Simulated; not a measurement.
# H on the O site in TiO₂: how the atoms around it move

H on the O site in TiO₂, a crystal with space group I4₁/amd: charge state +1, in a supercell of 96 atoms. The atoms were relaxed with PBE.

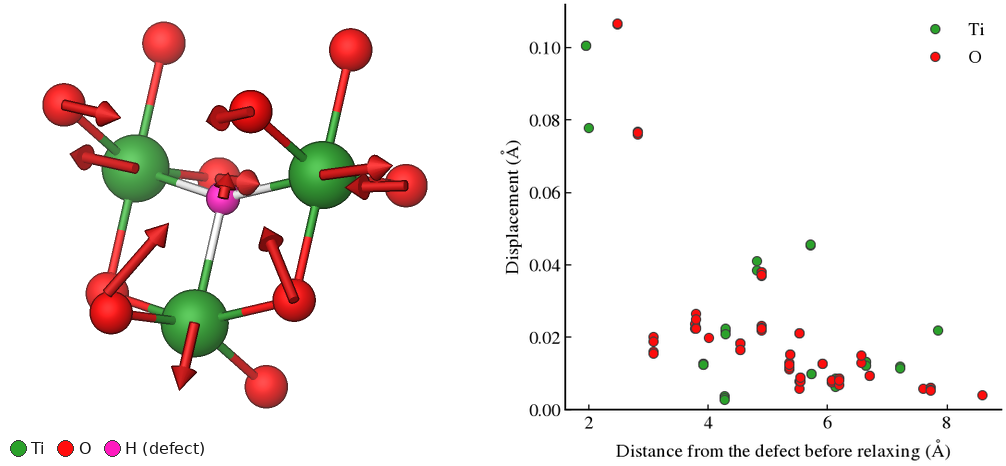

Left: the surroundings of the defect before relaxing, with arrows 14 times as long as the displacements. Right: how far each other atom moves.

The nearest neighbours of the H atom are three Ti. Their distance from it grows from 1.96 to 2.06 Å on average. The largest displacement of another atom is 0.11 Å; beyond 4.9 Å, half the shortest distance between a defect and its periodic image, no atom moves by more than 0.05 Å.

Cost of the run (relaxation of atoms, PBE, Ti32HO63, 96 atoms, charge +1, k-mesh 1×1×1, cutoff 420 eV): 2.8 min of wall time on 4 threads of Arm Neoverse V2, shared host.
